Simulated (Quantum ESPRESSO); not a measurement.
# BN, BP and BAs: how the bands change down the column

BN, BP and BAs in one structure type (F4̄3m), each calculated in Quantum ESPRESSO with the PBE functional. They differ in one element alone, N, P and As, which stand in one column of the periodic table. Each panel has its zero at its own valence-band top.

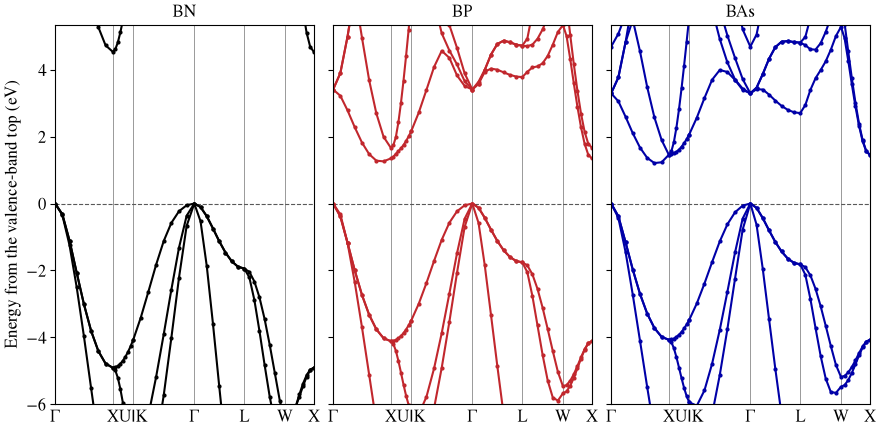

| compound | a (Å) | gap on the path (eV) | kind | valence top | conduction bottom |
| --- | --- | --- | --- | --- | --- |
| BN | 3.61 | 4.53 | indirect | Γ | X |
| BP | 4.54 | 1.26 | indirect | Γ | between X and Γ (about 12 % of the way from X) |
| BAs | 4.78 | 1.21 | indirect | Γ | between X and Γ (about 25 % of the way from X) |

From BN to BAs the gap falls at each step, from 4.53 to 1.21 eV. All three gaps are indirect on this path. Spin–orbit coupling is left out, which matters most for the heaviest of them.

Measured cost of this study's runs, whether or not they are used above (Quantum ESPRESSO's pw.x, PBE, 2 atoms), on shared hosts:

| run | formula | k-mesh | cutoff | hardware | wall time |
| --- | --- | --- | --- | --- | --- |
| SCF | BN | 10×10×10 | 72 Ry | 4 MPI ranks of Arm Neoverse V1 | 2.3 s |
| bands at fixed density | BN | – | 72 Ry | 4 MPI ranks of Arm Neoverse V1 | 1.4 s |
| SCF | BP | 8×8×8 | 68 Ry | 4 MPI ranks of Arm Neoverse V2 | 1.8 s |
| bands at fixed density | BP | – | 68 Ry | 4 MPI ranks of Arm Neoverse V2 | 1.5 s |
| SCF | BAs | 8×8×8 | 76 Ry | 4 MPI ranks of Arm Neoverse V1 | 4.4 s |
| bands at fixed density | BAs | – | 76 Ry | 4 MPI ranks of Arm Neoverse V1 | 2.7 s |

Each time is that of one step. Some steps read the files of earlier runs, which need not all be listed here.

[This study's Quantum ESPRESSO runs used version 7.5.]
